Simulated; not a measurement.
# Single-point calculation, with input and output: C₂H₅NSi

The run: single-point calculation of C₂H₅NSi. Method and program: RKS B3LYP-D4/def2-TZVPP.

The geometry comes from this level: PBE0-D4/def2-TZVP.

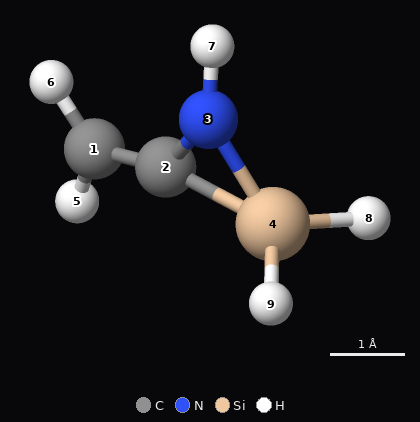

The structure as given in the input (ball-and-stick view, seen at a tilt; atoms are numbered from 1 in the order of the input). Bond lengths as drawn: C–C 1.33 Å, C–H 1.08 to 1.09 Å, C–N 1.40 Å, C–Si 1.81 Å, H–N 1.01 Å, H–Si 1.48 Å and N–Si 1.72 Å.

## Results in brief

| quantity | value |
| --- | --- |
| outcome | converged |
| total energy | −11523.9634 eV |
| mean-field energy | −11523.6844 eV |
| dispersion energy | −0.2789 eV |
| SCF solution under orbital rotations | stable |
| hardware | 2 threads of Arm Neoverse V2, 23 GiB of memory available, shared host |
| wall time | 2.4 s (CPU time 4.5 s) |
| peak memory | 0.31 GiB |

## Input file
```yaml
crystal:
  periodic: [false, false, false]
  atoms:
    - {symbol: C, position_ang: [-0.194422, 1.345375, -1.017110]}
    - {symbol: C, position_ang: [-0.078220, 0.348062, -0.151246]}
    - {symbol: N, position_ang: [0.906258, -0.143422, 0.713627]}
    - {symbol: Si, position_ang: [-0.442651, -1.205796, 0.702179]}
    - {symbol: H, position_ang: [-1.112769, 1.483206, -1.571006]}
    - {symbol: H, position_ang: [0.614146, 2.049754, -1.187559]}
    - {symbol: H, position_ang: [1.903425, -0.062185, 0.592044]}
    - {symbol: H, position_ang: [-0.377759, -2.487860, -0.037021]}
    - {symbol: H, position_ang: [-1.218006, -1.327134, 1.956093]}
basis:
  gaussian: {orbitals: def2-TZVPP}
hamiltonian: {xc: {name: B3LYP}, dispersion: d4}
```

Launch command:
```bash
dft run in.yaml --threads 2 --pin off --events-out ev --progress --plain --max-ram 4352MiB
```

## Log
```
Functional definition: B3LYP
  name "B3LYP"
  cite "Stephens, Devlin, Chabalowski & Frisch, J. Phys. Chem. 98, 11623 (1994) doi:10.1021/j100096a001"
  cite "Becke, Phys. Rev. A 38, 3098 (1988) doi:10.1103/PhysRevA.38.3098"
  cite "Lee, Yang & Parr, Phys. Rev. B 37, 785 (1988) doi:10.1103/PhysRevB.37.785"
  cite "Vosko, Wilk & Nusair, Can. J. Phys. 58, 1200 (1980) doi:10.1139/p80-159"
  parameter a0 = 0.2
  parameter ax = 0.72
  parameter ac = 0.81
  exchange = (1 - a0 - ax)*slater_x + ax*b88_x + a0*exact_x
  correlation = (1 - ac)*vwn_rpa_c + ac*lyp_c
1101 factors; their error is unknown
mean field evaluation 1: about -11512.6661 eV, gradient 7.0e1 eV
mean field evaluation 2: about -11487.5253 eV, gradient 1.2e2 eV
mean field evaluation 4: about -11523.2714 eV, gradient 1.3e1 eV
mean field evaluation 8: about -11523.6729 eV, gradient 2.3e-1 eV
mean field evaluation 16: about -11523.6842 eV, gradient 7.6e-5 eV
mean field -11523.68418719 eV, -423.4875828456 hartree, gradient 7.6e-5 eV, S^2 0.000000; 0 other end points of the search recorded, 0 dependent functions left out
reference -11523.68444767 eV, -423.4875924181 hartree; 19, 19 occupied and 186, 186 virtual orbitals, 1101 factors
Total energy: -11523.96337877 eV, -423.4978429470 hartree
```
